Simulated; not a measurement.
# How the atoms of ZnCu₂SnS₄ vibrate

ZnCu₂SnS₄, tetragonal, space group I4̄ (No. 82); a = 5.394 Å and c = 10.790 Å. The arrows show how the atoms move in two of the vibrations at the zone centre; half a period later all arrows turn round. Modes computed with PBE+D3(BJ) by linear response (a plane-wave cutoff of 420 eV and 8 × 8 × 8 k-points), at the computed lattice constants.

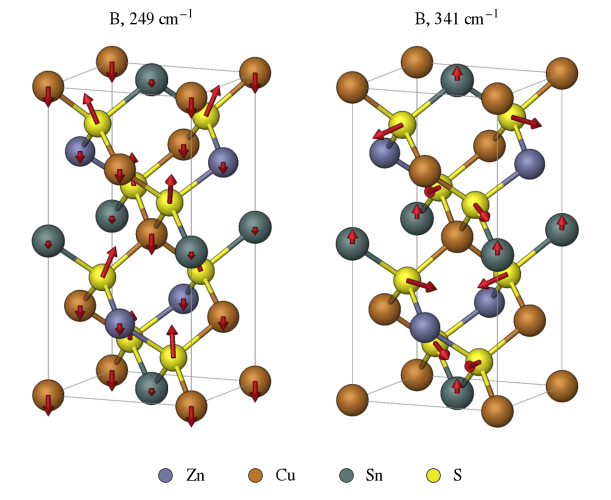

The B mode at 249 cm⁻¹: S has 71 % of the kinetic energy. The B mode at 341 cm⁻¹: S has 85 % of the kinetic energy.

Cost of the run (DFPT phonons, PBE+D3(BJ), ZnCu2SnS4, 8 atoms, k-mesh 8×8×8, cutoff 420 eV): 12 s of wall time on 1 × NVIDIA GB200 (shared by up to 2 runs) with 16 threads of Arm Neoverse V2, shared host.
